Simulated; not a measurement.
## Nudged elastic band of BH3F4

BH3F4, computed with RKS PBE0-D4/def2-SVP.

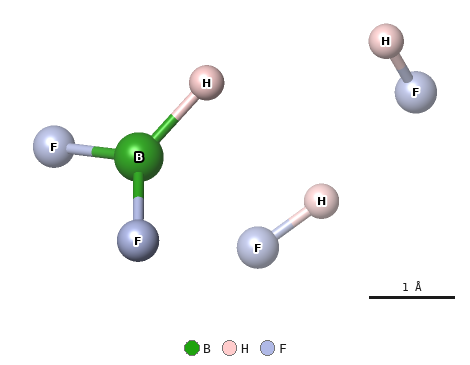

The starting structure (ball-and-stick view, seen at a tilt). Bond lengths as drawn: B–F 1.31 Å, B–H 1.20 Å and F–H 0.93 Å.

Key numbers:

```json
{"quantity": "outcome", "value": "converged"}
{"quantity": "barrier, forward", "value": "0.156 eV"}
{"quantity": "barrier, backward", "value": "1.157 eV"}
{"quantity": "dipole moment (one image of the band)", "value": "2.41 D"}
{"quantity": "hardware", "value": "4 threads of Arm Neoverse V1, 23 GiB of memory available, shared host"}
{"quantity": "wall time", "value": "2 min (CPU time 7.3 min)"}
{"quantity": "peak memory", "value": "0.41 GiB"}
```

Input file:
```yaml
crystal:
  periodic: [false, false, false]
  atoms:
    - {symbol: B, position_ang: [-1.178894, 0.233691, -0.631576]}
    - {symbol: H, position_ang: [-0.769926, 0.809941, 0.335359]}
    - {symbol: F, position_ang: [-1.989788, -0.791361, -0.492463]}
    - {symbol: F, position_ang: [-0.998866, 0.746535, -1.828147]}
    - {symbol: H, position_ang: [1.269470, -0.757647, 0.074655]}
    - {symbol: F, position_ang: [0.775888, -1.052495, -0.662102]}
    - {symbol: H, position_ang: [1.121284, 0.714133, 1.718476]}
    - {symbol: F, position_ang: [1.770734, 0.097202, 1.485898]}
basis:
  gaussian: {orbitals: def2-SVP}
hamiltonian: {xc: pbe0, dispersion: d4}
neb:
  images: 5
  climbing: true
  max_iterations: 40
  initial_path: idpp
  final_atoms:
    - {symbol: B, position_ang: [-0.789354, -0.364552, -0.974055]}
    - {symbol: H, position_ang: [-0.824456, 1.172105, 1.296417]}
    - {symbol: F, position_ang: [-2.038642, -0.586537, -0.661389]}
    - {symbol: F, position_ang: [-0.449161, 0.650465, -1.722768]}
    - {symbol: H, position_ang: [1.795987, -0.663808, 0.386766]}
    - {symbol: F, position_ang: [0.142706, -1.207537, -0.558184]}
    - {symbol: H, position_ang: [-0.085830, 1.052926, 1.322243]}
    - {symbol: F, position_ang: [2.248651, -0.053061, 0.911071]}
```

Launched with:
```bash
dft run in.yaml --threads 4 --pin off --events-out ev --progress --plain --max-ram 9574MiB
```

What the program printed:
```
Functional definition: PBE0
  name "PBE0"
  cite "Adamo & Barone, J. Chem. Phys. 110, 6158 (1999) doi:10.1063/1.478522"
  cite "Perdew, Burke & Ernzerhof, Phys. Rev. Lett. 77, 3865 (1996) doi:10.1103/PhysRevLett.77.3865"
  parent pbe
  parameter a = 0.25
  parameter kappa = 0.804
  parameter beta = 0.06672455060314922
  exchange = (1 - a)*pbe_x(kappa = kappa, mu = beta*pi^2/3) + a*exact_x
  correlation = pbe_c(beta = beta)
888 factors; integrals over basis functions are off by at most 3.4e-4 eV
mean field evaluation 1: about -11572.2356 eV, gradient 4.6e1 eV
mean field evaluation 2: about -11570.5395 eV, gradient 5.9e1 eV
mean field evaluation 4: about -11575.3798 eV, gradient 1.3e0 eV
mean field evaluation 8: about -11575.4313 eV, gradient 2.2e-2 eV
mean field -11575.43127390 eV, -425.3892532067 hartree, gradient 7.0e-6 eV, S^2 0.000000; 0 other end points of the search recorded, 0 dependent functions left out
the calculation of the forces begins
reference -11575.43129480 eV, -425.3892539746 hartree; 22, 22 occupied and 63, 63 virtual orbitals, 888 factors
892 factors; integrals over basis functions are off by at most 7.8e-4 eV
mean field evaluation 16: about -11573.1793 eV, gradient 4.7e1 eV
mean field -11576.42752446 eV, -425.4258647397 hartree, gradient 5.3e-6 eV, S^2 0.000000; 0 other end points of the search recorded, 0 dependent functions left out
[... from here on the field's lines of each further geometry are left out, up to the last ...]
WARN: NEB end point (image 0): max|allowed force component| = 2.430e-1 eV/Å (the criterion of neb.relax_end_points is 1.000e-2). That is over neb.f_tol: it is no minimum, so the barrier can be far off. Relax it first
WARN: NEB end point (image 6): max|allowed force component| = 5.186e-1 eV/Å (the criterion of neb.relax_end_points is 1.000e-2). That is over neb.f_tol: it is no minimum, so the barrier can be far off. Relax it first
NEB iter   1: max|band force component| = 4.224e0 eV/Å  barrier→ = 5.0226 eV  barrier← = 6.0240 eV  Δτ_max = 0.2000 Å  (177 SCF iters)
NEB iter   2: max|band force component| = 3.509e0 eV/Å  barrier→ = 2.7569 eV  barrier← = 3.7583 eV  Δτ_max = 0.2000 Å  (152 SCF iters)
NEB iter   3: max|band force component| = 2.325e1 eV/Å  barrier→ = 2.9488 eV  barrier← = 3.9503 eV  Δτ_max = 0.1018 Å  (171 SCF iters)
NEB iter   4: max|band force component| = 1.116e1 eV/Å  barrier→ = 0.8105 eV  barrier← = 1.8120 eV  Δτ_max = 0.2000 Å  (136 SCF iters)
NEB iter   5: max|band force component| = 1.829e0 eV/Å  barrier→ = 0.1613 eV  barrier← = 1.1627 eV  Δτ_max = 0.1965 Å  (145 SCF iters)
NEB iter   6: max|band force component| = 9.171e-1 eV/Å  barrier→ = 0.0078 eV  barrier← = 1.0092 eV  Δτ_max = 0.0968 Å  (140 SCF iters)
NEB iter   7: max|band force component| = 1.158e0 eV/Å  barrier→ = 0.0320 eV  barrier← = 1.0334 eV  CI = image 3  Δτ_max = 0.0981 Å  (147 SCF iters)
NEB iter   8: max|band force component| = 6.499e-1 eV/Å  barrier→ = 0.1644 eV  barrier← = 1.1658 eV  CI = image 3  Δτ_max = 0.0427 Å  (146 SCF iters)
NEB iter   9: max|band force component| = 3.117e-1 eV/Å  barrier→ = 0.1618 eV  barrier← = 1.1632 eV  CI = image 3  Δτ_max = 0.0158 Å  (148 SCF iters)
NEB iter  10: max|band force component| = 1.482e-1 eV/Å  barrier→ = 0.1583 eV  barrier← = 1.1598 eV  CI = image 3  Δτ_max = 0.0423 Å  (143 SCF iters)
NEB iter  11: max|band force component| = 1.155e-1 eV/Å  barrier→ = 0.1565 eV  barrier← = 1.1579 eV  CI = image 3  Δτ_max = 0.0249 Å  (144 SCF iters)
NEB iter  12: max|band force component| = 5.131e-2 eV/Å  barrier→ = 0.1562 eV  barrier← = 1.1577 eV  CI = image 3  Δτ_max = 0.2000 Å  (128 SCF iters)
NEB iter  13: max|band force component| = 1.273e0 eV/Å  barrier→ = 0.1561 eV  barrier← = 1.1576 eV  CI = image 3  Δτ_max = 0.0999 Å  (136 SCF iters)
NEB iter  14: max|band force component| = 2.950e-1 eV/Å  barrier→ = 0.1561 eV  barrier← = 1.1575 eV  CI = image 3  Δτ_max = 0.2000 Å  (133 SCF iters)
NEB iter  15: max|band force component| = 5.696e-1 eV/Å  barrier→ = 0.1561 eV  barrier← = 1.1575 eV  CI = image 3  Δτ_max = 0.1024 Å  (132 SCF iters)
NEB iter  16: max|band force component| = 2.127e-1 eV/Å  barrier→ = 0.1561 eV  barrier← = 1.1575 eV  CI = image 3  Δτ_max = 0.2000 Å  (135 SCF iters)
NEB iter  17: max|band force component| = 6.358e-1 eV/Å  barrier→ = 0.1561 eV  barrier← = 1.1575 eV  CI = image 3  Δτ_max = 0.0992 Å  (129 SCF iters)
NEB iter  18: max|band force component| = 2.870e-1 eV/Å  barrier→ = 0.1560 eV  barrier← = 1.1575 eV  CI = image 3  Δτ_max = 0.1007 Å  (131 SCF iters)
NEB iter  19: max|band force component| = 1.232e-1 eV/Å  barrier→ = 0.1560 eV  barrier← = 1.1574 eV  CI = image 3  Δτ_max = 0.1549 Å  (141 SCF iters)
NEB iter  20: max|band force component| = 2.034e-1 eV/Å  barrier→ = 0.1560 eV  barrier← = 1.1574 eV  CI = image 3  Δτ_max = 0.0796 Å  (121 SCF iters)
NEB iter  21: max|band force component| = 8.922e-1 eV/Å  barrier→ = 0.1560 eV  barrier← = 1.1574 eV  CI = image 3  Δτ_max = 0.0400 Å  (129 SCF iters)
NEB iter  22: max|band force component| = 3.902e-1 eV/Å  barrier→ = 0.1560 eV  barrier← = 1.1574 eV  CI = image 3  Δτ_max = 0.0791 Å  (139 SCF iters)
NEB iter  23: max|band force component| = 3.136e-1 eV/Å  barrier→ = 0.1560 eV  barrier← = 1.1574 eV  CI = image 3  Δτ_max = 0.0391 Å  (131 SCF iters)
the calculation of the forces begins
reference -11575.30708921 eV, -425.3846895035 hartree; 22, 22 occupied and 63, 63 virtual orbitals, 889 factors
these checks for a lower state are left out or cut short: stability, starts, cluster_reference, orbital_swaps, neighbouring_geometries, increment
891 factors; integrals over basis functions are off by at most 1.2e-3 eV
mean field -11574.53356812 eV, -425.3562631278 hartree, gradient 1.8e-6 eV, S^2 0.000000; 0 other end points of the search recorded, 0 dependent functions left out
the calculation of the forces begins
reference -11574.53358826 eV, -425.3562638677 hartree; 22, 22 occupied and 63, 63 virtual orbitals, 891 factors
NEB iter  24: max|band force component| = 3.891e-2 eV/Å  barrier→ = 0.1560 eV  barrier← = 1.1574 eV  CI = image 3  CI's point: of a kind that is not told: the force calls were inconclusive, a negative curvature could not be distinguished from the path's own, the only one lies far off the path, or fixed occupations may fill a level only in part  Δτ_max = 0.0000 Å  (1014 SCF iters)
```

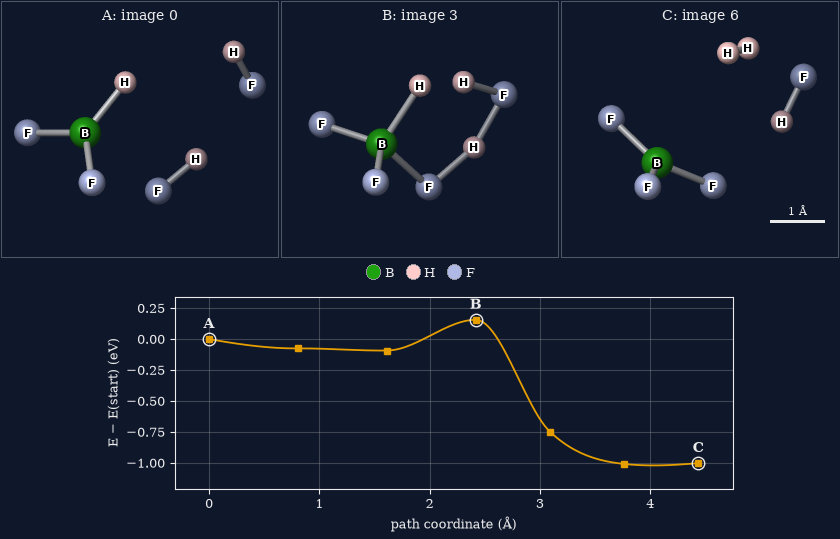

Images of the last band (counted from 0; ball-and-stick, seen at a tilt) above the energy along the path; the line is a cubic interpolation that uses the forces. The highest image is number 3, 0.156 eV above the start and 1.157 eV above the end (the climbing image); the end lies 1.001 eV below the start. The path is 4.44 Å long. The band converged in 24 iterations. The end points carry forces over 0.1 eV/Å, so they aren't fully relaxed minima and the barriers are approximate.

```
Total energy: -11575.34039341 eV, -425.3859134104 hartree
Atom 0 at    -0.709053    -0.001470    -0.494078 Å, force    -0.001800     0.001303     0.000323 eV/Å
Atom 1 at    -0.512691     0.717844     0.606767 Å, force     0.000032     0.000557    -0.001154 eV/Å
Atom 2 at    -1.804444    -0.738516    -0.302790 Å, force     0.000570    -0.000869     0.000785 eV/Å
Atom 3 at    -0.646804     0.808578    -1.553923 Å, force     0.000381    -0.000148    -0.000085 eV/Å
Atom 4 at     1.211975    -0.546185     0.249567 Å, force    -0.001774    -0.001471    -0.000832 eV/Å
Atom 5 at     0.495794    -0.951634    -0.554773 Å, force     0.001839     0.000462    -0.000444 eV/Å
Atom 6 at     0.473193     0.557985     0.951667 Å, force     0.001838    -0.000826     0.000622 eV/Å
Atom 7 at     1.491931     0.153396     1.097663 Å, force    -0.001087     0.000992     0.000785 eV/Å
Dipole moment:     0.357676     0.046110     0.349284 e Å
```

The last band as extended XYZ (Å, eV, eV/Å):
```
8
Properties=species:S:1:pos:R:3:forces:R:3 image=0 energy=-11575.49633
B    -1.1789    0.2337   -0.6316    0.1098  -0.2268  -0.1794
H    -0.7699    0.8099    0.3354    0.0894   0.1529   0.2430
F    -1.9898   -0.7914   -0.4925   -0.0168  -0.0051  -0.0116
F    -0.9989    0.7465   -1.8281   -0.0144   0.0002  -0.0174
H     1.2695   -0.7576    0.0747    0.0176   0.0677   0.0943
F     0.7759   -1.0525   -0.6621   -0.1324   0.0618  -0.0278
H     1.1213    0.7141    1.7185   -0.0600   0.0298  -0.0107
F     1.7707    0.0972    1.4859    0.0067  -0.0804  -0.0904
8
Properties=species:S:1:pos:R:3:forces:R:3 image=1 energy=-11575.57141
B    -0.9253    0.1427   -0.5086   -0.0312  -0.0240  -0.0400
H    -0.5868    0.7835    0.4816    0.0035   0.0021   0.0002
F    -1.8413   -0.7975   -0.3420    0.0018  -0.0101   0.0279
F    -0.8331    0.7411   -1.6853    0.0261   0.0229   0.0066
H     1.1921   -0.6899    0.0858   -0.0020  -0.0135  -0.0077
F     0.6146   -0.9684   -0.6237   -0.0041   0.0071  -0.0016
H     0.7857    0.6341    1.2807    0.0109   0.0073   0.0131
F     1.5939    0.1544    1.3117   -0.0051   0.0082   0.0014
8
Properties=species:S:1:pos:R:3:forces:R:3 image=2 energy=-11575.58861
B    -0.9168    0.1046   -0.4454   -0.0252   0.0040   0.0033
H    -0.7340    0.5196    0.6949   -0.0093  -0.0094   0.0007
F    -1.9296   -0.7213   -0.6361   -0.0131  -0.0072  -0.0067
F    -0.5104    0.8688   -1.4504    0.0202   0.0065  -0.0046
H     1.1673   -0.7366    0.0949    0.0029   0.0032   0.0045
F     0.4998   -1.1591   -0.4426    0.0018  -0.0169  -0.0058
H     0.7792    0.7462    1.1103    0.0143   0.0150   0.0232
F     1.6445    0.3778    1.0745    0.0083   0.0050  -0.0146
8
Properties=species:S:1:pos:R:3:forces:R:3 image=3 energy=-11575.34037
B    -0.7091   -0.0015   -0.4941   -0.0018   0.0013   0.0003
H    -0.5127    0.7178    0.6068    0.0000   0.0006  -0.0012
F    -1.8044   -0.7385   -0.3028    0.0006  -0.0009   0.0008
F    -0.6468    0.8086   -1.5539    0.0004  -0.0001  -0.0001
H     1.2120   -0.5462    0.2496   -0.0018  -0.0015  -0.0008
F     0.4958   -0.9516   -0.5548    0.0018   0.0005  -0.0004
H     0.4732    0.5580    0.9517    0.0018  -0.0008   0.0006
F     1.4919    0.1534    1.0977   -0.0011   0.0010   0.0008
8
Properties=species:S:1:pos:R:3:forces:R:3 image=4 energy=-11576.24369
B    -0.7087   -0.1939   -0.7192    0.0050  -0.2674  -0.3267
H    -0.5716    0.8340    0.7747   -0.0736   0.1849   0.2296
F    -1.8341   -0.7088   -0.2806   -0.0577   0.0792   0.0289
F    -0.6913    0.8348   -1.5332   -0.0375   0.0350   0.0166
H     1.4688   -0.5021    0.4013    0.3565   0.0403   0.2321
F     0.3886   -0.9811   -0.6769   -0.1713  -0.0590  -0.1620
H     0.1696    0.6703    0.9390   -0.4281   0.1610  -0.0214
F     1.7787    0.0468    1.0950    0.4067  -0.1740   0.0030
8
Properties=species:S:1:pos:R:3:forces:R:3 image=5 energy=-11576.50442
B    -0.7422   -0.3274   -0.9084   -0.0295   0.0202  -0.0127
H    -0.7477    0.9921    1.0753    0.0117   0.0145   0.0487
F    -1.8856   -0.7617   -0.4497   -0.0031  -0.0358  -0.0059
F    -0.6729    0.7577   -1.6304    0.0361  -0.0070  -0.0330
H     1.6812   -0.5137    0.4223    0.0494   0.0047   0.0232
F     0.3536   -1.0540   -0.7147   -0.0453  -0.0245  -0.0344
H    -0.0058    0.8317    1.1545   -0.0530   0.0345   0.0259
F     2.0192    0.0754    1.0512    0.0336  -0.0067  -0.0118
8
Properties=species:S:1:pos:R:3:forces:R:3 image=6 energy=-11576.49776
B    -0.7222   -0.4287   -0.9997    0.0052   0.0419  -0.0037
H    -0.9859    1.0135    1.3172   -0.4581   0.0179  -0.0220
F    -1.9374   -0.8180   -0.7176    0.0298   0.0239   0.0026
F    -0.5034    0.6459   -1.7094   -0.0046  -0.0392   0.0244
H     1.8602   -0.4431    0.3991   -0.0326  -0.0209  -0.0010
F     0.3036   -1.1601   -0.5933    0.0439   0.0011   0.0178
H    -0.2386    0.9883    1.3530    0.5186  -0.0527   0.0110
F     2.2236    0.2022    0.9508   -0.1023   0.0279  -0.0291
```
